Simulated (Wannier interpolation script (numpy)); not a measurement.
# CaPd under strain: spin Hall conductivity

CaPd in the cubic space group Pm3̄m, a = 3.506 Å. PBEsol with spin–orbit coupling in the unnamed code, Wannier interpolation from 4 × 4 × 4 to 88 × 88 × 88 k-points, with Fermi occupations at 100 K. The component σ^z_xy gives the flow along x of spin along z when the field points along y; the unit is (ħ/e) S/cm, and numbers given in ħ/2e are twice as large. The other runs scale all edges of this cell.

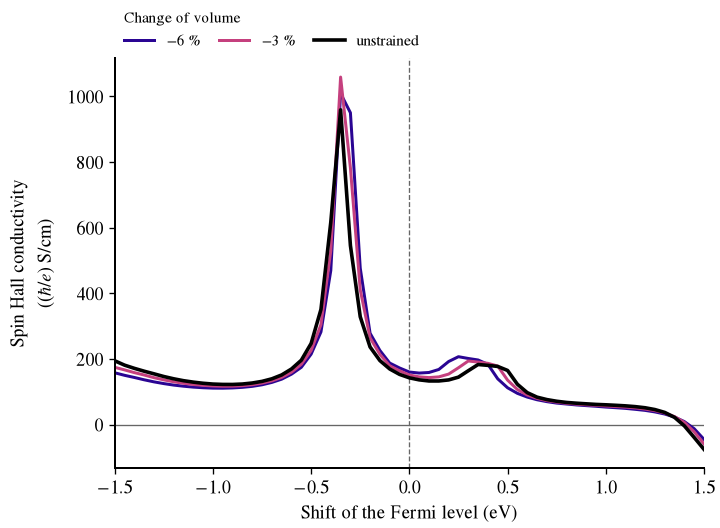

| change of volume | cell volume (Å³) | spin Hall conductivity σ^z_xy at the Fermi level ((ħ/e) S/cm) |
| --- | --- | --- |
| −6 % | 40.50 | 160 |
| −3 % | 41.79 | 151 |
| unstrained | 43.08 | 142 |

At the Fermi level the spin Hall conductivity σ^z_xy falls steadily from 160 to 142 (ħ/e) S/cm as the cell grows. Each curve has its own Fermi level as zero. The sums over the strained cells run over 72 × 72 × 72 points. This is the intrinsic part alone; skew scattering and side jump are left out. The run says nothing on whether this crystal structure is the stable one.

Values given without a source come from calculations.

Wall times of the underlying runs (Wannier interpolation script, PBEsol, spin-orbit, CaPd, 2 atoms, k-mesh 4×4×4, cutoff 420 eV), all on 4 threads of Intel Xeon Platinum 8259CL at 2.50GHz (Skylake/Cascade Lake), shared host:

| run | runs | wall time |
| --- | --- | --- |
| sums over meshes up to 88×88×88 | 1 | 71 s |
| sums over meshes up to 72×72×72 | 2 | 44 to 45 s each |

Each time is that of one step. Some steps read the files of earlier runs, which need not all be listed here.
